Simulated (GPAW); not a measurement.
**How the form of the self-energy moves the gap of Diamond (Fd-3m, 2 atoms a cell)**

How much does the gap of Diamond (Fd-3m, 2 atoms a cell) depend on the approximation to the self-energy?

Program: GPAW 26.7.0. Level of theory: LDA and many-body steps on it, plane waves. Results are calculated unless marked as measured.

**The experiments to reproduce.**

- Gap 5.47 eV: experimental band gap used as input; bulk crystal (quoted in “Enhanced Electron Emission Performance and Air‐Surface Stability in ScO‐Terminated Diamond for Thermionic Energy Converters”, 2024, pmc:11600692).

- Gap 5.5 eV: band gap, experimental literature value; bulk crystal (quoted in “Fermi level pinning by defects can explain the large reported carbon 1s binding energy variations in diamond”, 2019, arxiv:1902.02958).

### Step 1. The starting structure

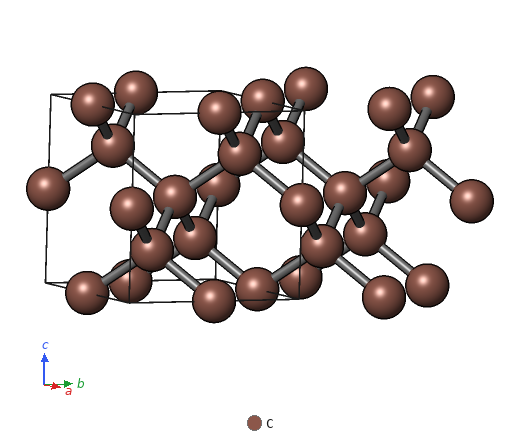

Start, viewed slightly off an axis; carbon brown. 1×2×1 cells are drawn. This picture shows the conventional cell, with its axes. Some periodic images of atoms are drawn too.

Coordinates:

```
C
1.0
     0.00000    1.78337    1.78337
     1.78337    0.00000    1.78337
     1.78337    1.78337    0.00000
C
2
Cartesian
  0.0000 0.0000 0.0000
  0.8917 0.8917 0.8917
```

The cell and positions come from the Crystallography Open Database and are kept as given unless a step says otherwise.

### Step 2. Empty states on the mesh, 8×8×8 mesh, 69 bands

This step: GPAW 26.7.0; DFT, LDA, plane waves, PAW.

The sums over transitions need many empty states on a uniform mesh; this step solves for them.

Input file run.py:

```python
import json
import numpy as np
from gpaw.mpi import world
from gpaw import GPAW

calc = GPAW('gs.gpw').fixed_density(kpts={'size': (8, 8, 8), 'gamma': True},
    parallel={'domain': 1, 'band': 1},
    txt='nscf.txt')
calc.diagonalize_full_hamiltonian(nbands=69)
calc.write('full.gpw', mode='all')
res = {}
kpts = calc.get_ibz_k_points()
res['kpts'] = kpts
res['eigenvalues'] = [calc.get_eigenvalues(kpt=k) for k in range(len(kpts))]
res['n_electrons'] = calc.get_number_of_electrons()

if world.rank == 0:
    with open('result.json', 'w') as f:
        json.dump(res, f, default=lambda x: x.tolist())
```

Started as:

```console
> mpirun -n 8 gpaw python run.py
```

Numbers of over 12 decimals in the logs are rounded to 6 here.

The log of the run:

```text
Diagonalizing LCAO Hamiltonian
Converting LCAO to pw mode
convergence criteria:
- Maximum integral of absolute [eigenst]ate change: 4e-08 eV^2 / valence electron
maximum number of iterations: 100

SCF iterations
|iter     |     time |      energy | eigst |  dens |
|iter:   1|  |             | +1.50 |       |
|iter:   2|  |             | -0.33 |       |
|iter:   3|  |             | -2.55 |       |
|iter:   4|  |             | -4.24 |       |
|iter:   5|  |             | -5.95 |       |
|iter:   6|  |             | -7.55c|       |
SCF steps: 6
  __  _  _
 | _ |_)|_||  |
 |__||  | ||/\| - 26.7.0

Input parameters:
  mode=PW(ecut=600.0),
  convergence={'density': 1e-06, 'bands': -3},
  gpts=array([15, 15, 15]),
  kpts=MonkhorstPack(size=(8, 8, 8), gamma=True),
  maxiter=100,
  nbands=11,
  occupations=Occupations(name='fermi-dirac', width=0.001, fixmagmom=False),
  parallel={'domain': 1, 'band': 1},
  xc=XC(name='LDA')
Matrix size: 371x371
# Writing to full.gpw (mode='all')
  [... matrices ...]

timing:  # [seconds]
  Total: 0.260  # ━━━━━━━━━━━━━━━━━━━━━━━━━━━━━━━━━━━━━━━━━━━━━━━━━━━━━━━━━━━
```

The job ended after 2.9 s (8 MPI ranks of AMD EPYC 9R45, shared host; peak memory 1 GiB).

Numbers from this step:

```
gap                                                           : 4.102 eV
k of the valence top                                          : 0, 0, 0
k of the conduction bottom                                    : 0.375, 0.375, 0
least direct gap                                              : 5.548 eV
k points computed                                             : 29
lowest point of the top converged band, above the valence top : 158.9773 eV
```

On this mesh the gap is 4.102 eV.

### Step 3. G0W0, Godby-Needs plasmon pole

Now the one-shot GW correction: screening in the RPA, then the self-energy of the levels asked for.

This step: G0W0 with a vertex from the rALDA kernel on LDA, plane waves, PAW.

Input file run.py:

```python
import json
import numpy as np
from gpaw.mpi import world
from gpaw.response.g0w0 import G0W0

gw = G0W0('full.gpw',
    filename='gw',
    kpts=[0, 12],
    bands=(2, 6),
    ecut=175,
    nbands=59,
    integrate_gamma='WS',
    ppa=True,
    xc='rALDA',
    fxc_mode=None,
    fxc_modes=['GWP', 'GWS', 'GWG'],
    do_GW_too=True)
gw.calculate()
res = {mode: {k: v for k, v in r.items() if k != 'sigma_eskwn'}
       for mode, r in gw.all_results.items()}

if world.rank == 0:
    with open('result.json', 'w') as f:
        json.dump(res, f, default=lambda x: x.tolist())
```

Started as:

```console
> mpirun -n 8 gpaw python run.py
```

The log of the run:

```text
Using integrator: PointIntegrator
FrequencyGridDescriptor(from 0.000+0.000j to 0.000+27.211j eV, 2 points)
Nonperiodic BCs:  [False False False]
Using integrator: PointIntegrator
FrequencyGridDescriptor(from 0.000+0.000j to 0.000+27.211j eV, 2 points)
Nonperiodic BCs:  [False False False]
  ___  _ _ _
 |   || | | |
 | | || | | |
 |__ ||_____|
 |___|

BZ k-points: Symmetries present (total): 24

  [... matrices ...]
512 k-points: 8 x 8 x 8 Monkhorst-Pack grid + [1/16,1/16,1/16]
29 k-points in the irreducible part of the Brillouin zone
       k-points in crystal coordinates                weights
   0:     0.00000000    0.00000000    0.00000000          1/512
   1:     0.12500000    0.12500000    0.00000000          6/512
   2:     0.12500000    0.12500000    0.12500000          8/512
   3:     0.25000000    0.12500000    0.12500000         12/512
   4:     0.25000000    0.25000000    0.00000000          6/512
   5:     0.25000000    0.25000000    0.12500000         24/512
   6:     0.25000000    0.25000000    0.25000000          8/512
   7:     0.37500000    0.25000000   -0.37500000         24/512
   8:     0.37500000    0.25000000    0.12500000         24/512
   9:     0.37500000    0.25000000    0.25000000         24/512
          ...
  28:     0.50000000    0.50000000    0.50000000          4/512

Distributing spins, k-points and bands (1 x 2 x 4) over 8 processes
Number of blocks: 1

Quasi particle states:
k-points (IBZ indices): [0, 12]
Band range: (2, 6)
  [... matrices ...]
Computational parameters:
Plane wave cut-off: 175 eV
Number of bands: 59
Coulomb cutoff: None
Broadening: 0.1 eV

fxc modes: GW, GWG, GWP, GWS
Kernel: rALDA
Using Godby-Needs plasmon-pole approximation:
  Fitting energy: i*E0, E0 = 1.000 Hartree
Summing all q:

Calculating screened Coulomb potential
No Coulomb truncation
FrequencyGridDescriptor(from 0.000+0.000j to 0.000+27.211j eV, 2 points)
Removing empty qpoint cache files...

Calculating chi0 body with:
    Ground state adapter containing:
    Number of spins: 1
    Number of kpoints: 512
    Number of irreducible kpoints: 29
    Number of completely occupied states: 4
    Number of partially occupied states: 4
    Occupied states memory: 0.205994 M / cpu

    Linear response parametrization:
    q_c: [0.0, 0.0, 0.0]
    Number of frequency points: 2
    Planewave cutoff: 175.0
    Number of bands: 59
    Number of planewaves: 59
    Broadening (eta): 1e-06
    comm.size: 8
    kncomm.size: 8
    blockcomm.size: 1

    Memory estimate of potentially large arrays:
        chi0_wGG: 0.106232 M / cpu
Integrating chi0 body.

Symmetries of q_c:
    Direct symmetries (Uq -> q): 24
    Indirect symmetries (TUq -> q): 24
In total 48 allowed symmetries.

  [... matrices ...]
29 groups of equivalent kpoints. 94.3359375% reduction.

Integral kind: response function
Integrating chi0 head and wings.

Symmetries of q_c:
    Direct symmetries (Uq -> q): 24
    Indirect symmetries (TUq -> q): 24
In total 48 allowed symmetries.

  [... matrices ...]
29 groups of equivalent kpoints. 94.3359375% reduction.

Integral kind: response function wings
Calculating rALDA kernel at 175.0 eV cutoff
q point 0 complete
q point 1 complete
q point 2 complete
q point 3 complete
q point 4 complete
q point 5 complete
[...]
q point 11 complete
q point 12 complete
q point 13 complete
[... the further q-points ...]

Results:
f:      Occupation numbers
eps:     KS-eigenvalues [eV]
vxc:     KS vxc [eV]
exx:     Exact exchange [eV]
sigma:   Self-energies [eV]
dsigma:  Self-energy derivatives
Z:       Renormalization factors
qp:      QP-energies [eV]

k-point 0 (0): (0.000, 0.000, 0.000)                GWP
band       f     eps     vxc     exx   sigma  dsigma       Z      qp
                                                                  GWP
   2   1.000  11.806 -18.019 -20.027   1.500  -0.217   0.822  11.389
   3   1.000  11.806 -18.019 -20.027   1.500  -0.217   0.822  11.389
   4   0.000  17.354 -16.713 -10.346  -4.912  -0.216   0.822  18.551
   5   0.000  17.354 -16.713 -10.346  -4.912  -0.216   0.822  18.551
                                                                  GWS
   2   1.000  11.806 -18.019 -20.027   1.922  -0.189   0.841  11.734
   3   1.000  11.806 -18.019 -20.027   1.922  -0.189   0.841  11.734
[...]
GWG
[...]
GW
[...]
k-point 1 (12): (0.375, 0.375, 0.000)                GWP
band       f     eps     vxc     exx   sigma  dsigma       Z      qp
                                                                  GWP
[...]
GWS
[...]
GWG
[...]
GW
[...]
3   1.000   6.070 -16.798 -21.028   3.261  -0.232   0.812   5.283
   4   0.000  15.908 -15.366  -9.666  -4.633  -0.189   0.841  16.806
   5   0.000  18.459 -14.392  -8.153  -5.159  -0.187   0.843  19.369
```

Run time: 37 s. Hardware: 8 MPI ranks; peak memory 2 GiB; 4.9 min of CPU time.

Numbers from this step:

| Quantity | Value |
| --- | --- |
| gap with the vertex in the polarisability | 5.281 eV |
| gap with the vertex in the self-energy | 5.506 eV |
| gap with the vertex in both | 5.409 eV |
| G0W0 gap on the points computed | 5.377 eV |
| least direct G0W0 gap on the computed points | 7.281 eV |
| Z at the valence top | 0.8298 |
| Z at the conduction bottom | 0.8411 |
| starting gap on the mesh | 4.102 eV |
| k of the valence top | 0, 0, 0 |
| k of the conduction bottom | 0.375, 0.375, 0 |

The gap on the mesh goes from 4.10 eV to 5.38 eV, a correction of +1.28 eV.

### Step 4. G0W0 with rALDA vertex

run.py, as its differences from that of step 3:

```diff
@@ -9,4 +9,4 @@
     bands=(2, 6),
-    ecut=175,
-    nbands=59,
+    ecut=105,
+    nbands=27,
     integrate_gamma='WS',
@@ -14,5 +14,3 @@
     xc='rALDA',
-    fxc_mode=None,
-    fxc_modes=['GWP', 'GWS', 'GWG'],
-    do_GW_too=True)
+    fxc_mode='GWG')
 gw.calculate()
```

Started as:

```console
> mpirun -n 8 gpaw python run.py
```

The log of the run:

```text
Using integrator: PointIntegrator
FrequencyGridDescriptor(from 0.000+0.000j to 0.000+27.211j eV, 2 points)
Nonperiodic BCs:  [False False False]
Using integrator: PointIntegrator
FrequencyGridDescriptor(from 0.000+0.000j to 0.000+27.211j eV, 2 points)
Nonperiodic BCs:  [False False False]
  ___  _ _ _
 |   || | | |
 | | || | | |
 |__ ||_____|
 |___|

BZ k-points: Symmetries present (total): 24

  [... matrices ...]
512 k-points: 8 x 8 x 8 Monkhorst-Pack grid + [1/16,1/16,1/16]
29 k-points in the irreducible part of the Brillouin zone
       k-points in crystal coordinates                weights
   0:     0.00000000    0.00000000    0.00000000          1/512
   1:     0.12500000    0.12500000    0.00000000          6/512
   2:     0.12500000    0.12500000    0.12500000          8/512
[...]
9:     0.37500000    0.25000000    0.25000000         24/512
          ...
  28:     0.50000000    0.50000000    0.50000000          4/512

Distributing spins, k-points and bands (1 x 2 x 4) over 8 processes
Number of blocks: 1

Quasi particle states:
k-points (IBZ indices): [0, 12]
Band range: (2, 6)
  [... matrices ...]
Computational parameters:
Plane wave cut-off: 105 eV
Number of bands: 27
Coulomb cutoff: None
Broadening: 0.1 eV

fxc modes: GWG
Kernel: rALDA
Using Godby-Needs plasmon-pole approximation:
  Fitting energy: i*E0, E0 = 1.000 Hartree
Summing all q:

Calculating screened Coulomb potential
No Coulomb truncation
FrequencyGridDescriptor(from 0.000+0.000j to 0.000+27.211j eV, 2 points)
Removing empty qpoint cache files...

Calculating chi0 body with:
    Ground state adapter containing:
    Number of spins: 1
    Number of kpoints: 512
    Number of irreducible kpoints: 29
    Number of completely occupied states: 4
    Number of partially occupied states: 4
    Occupied states memory: 0.205994 M / cpu

    Linear response parametrization:
    q_c: [0.0, 0.0, 0.0]
    Number of frequency points: 2
    Planewave cutoff: 105.0
    Number of bands: 27
    Number of planewaves: 27
    Broadening (eta): 1e-06
    comm.size: 8
    kncomm.size: 8
    blockcomm.size: 1

    Memory estimate of potentially large arrays:
        chi0_wGG: 0.022247 M / cpu
Integrating chi0 body.

Symmetries of q_c:
    Direct symmetries (Uq -> q): 24
    Indirect symmetries (TUq -> q): 24
In total 48 allowed symmetries.

  [... matrices ...]
29 groups of equivalent kpoints. 94.3359375% reduction.

Integral kind: response function
Integrating chi0 head and wings.

Symmetries of q_c:
    Direct symmetries (Uq -> q): 24
    Indirect symmetries (TUq -> q): 24
In total 48 allowed symmetries.

  [... matrices ...]
29 groups of equivalent kpoints. 94.3359375% reduction.

Integral kind: response function wings
Calculating rALDA kernel at 105.0 eV cutoff
q point 0 complete
q point 1 complete
q point 2 complete
[...]
q point 12 complete
q point 13 complete
[... the further q-points ...]

Results:
f:      Occupation numbers
eps:     KS-eigenvalues [eV]
vxc:     KS vxc [eV]
exx:     Exact exchange [eV]
sigma:   Self-energies [eV]
dsigma:  Self-energy derivatives
Z:       Renormalization factors
qp:      QP-energies [eV]

k-point 0 (0): (0.000, 0.000, 0.000)                GWG
band       f     eps     vxc     exx   sigma  dsigma       Z      qp
                                                                  GWG
   2   1.000  11.806 -18.019 -20.027   2.240  -0.196   0.836  12.000
   3   1.000  11.806 -18.019 -20.027   2.240  -0.196   0.836  12.000
   4   0.000  17.354 -16.713 -10.346  -4.159  -0.192   0.839  19.206
[...]
k-point 1 (12): (0.375, 0.375, 0.000)                GWG
band       f     eps     vxc     exx   sigma  dsigma       Z      qp
                                                                  GWG
[...]
4   0.000  15.908 -15.366  -9.666  -4.080  -0.177   0.849  17.284
   5   0.000  18.459 -14.392  -8.153  -4.566  -0.175   0.851  19.883
```

It took 11 s on 8 MPI ranks; peak memory 1.5 GiB.

Numbers from this step:

* quasiparticle gap on the points computed: 5.284 eV
* least direct quasiparticle gap on the computed points: 7.205 eV
* Z at the valence top: 0.8363
* Z at the conduction bottom: 0.8493
* starting gap on the mesh: 4.102 eV
* k of the valence top: 0, 0, 0
* k of the conduction bottom: 0.375, 0.375, 0

Against G0W0 in GPAW (8×8×8 mesh, 59 bands, screening to 175 eV, Godby-Needs plasmon pole), the gap moves by −0.094 eV.

### Step 5. Side by side

Times are wall times on 8 MPI ranks of AMD EPYC 9R45, shared host, good to a factor of about two.

| run | mesh | bands | screening cutoff (eV) | DFT gap (eV) | gap on the mesh (eV) | direct (eV) | time |
| --- | --- | --- | --- | --- | --- | --- | --- |
| G0W0, Godby-Needs plasmon pole | 8×8×8 | 59 | 175 | 4.102 | 5.377 | 7.281 | 37 s |
| G0W0 with rALDA vertex | 8×8×8 | 27 | 105 | 4.102 | 5.284 | 7.205 | 11 s |

### Step 6. Outcome

| Quantity | Value |
| --- | --- |
| G0W0, Godby-Needs plasmon pole | 5.377 eV |
| G0W0 with rALDA vertex | 5.284 eV |
| known limits | not at the basis limit |

**Reading.** G0W0 with rALDA vertex: −0.094 eV against G0W0, Godby-Needs plasmon pole, at other bands or cutoff, so not like for like. With the rALDA kernel as a vertex the gap is 5.28 eV (in the polarisability), 5.51 eV (in the self-energy) and 5.41 eV (in both), against 5.38 eV without. Against experiment, by G0W0, Godby-Needs plasmon pole: the gap of 5.38 eV lies −0.09 eV from the measured 5.47 eV (kind not stated, quoted 2024); the gap of 5.38 eV lies −0.12 eV from the measured 5.5 eV (kind not stated, quoted 2019). These are gaps on the mesh, at modest bands and cutoff. The calculation has static nuclei and no excitons; a measured gap holds zero-point and thermal motion, which mostly lowers it. Bands and cutoff are finite, so the gap is not at the basis limit. The miss can reach some tenths of an eV and take either sign; the mesh is an error of its own. These stock PAW sets were not made for GW. In the G0W0 runs levels were corrected at 2 k points alone, so a gap called «on the mesh» is the least over those, and an edge elsewhere would be missed.

[Paths, hosts, dates, memory and timing lines, banners, echoed tables and standing remarks are left out of the program output.]

[Logs are printed without paths, hosts, clocks, repeated set-up lines and the standing remarks that a program may print on its own settings, such as how far it seeks lower states.]

[Runs of the session that timed out or met a known fault of the program may be left out.]

[Hosts, paths, dates, database ids (printed as entryN), source tags and the programs' standing remarks are cut or masked in the printed files.]
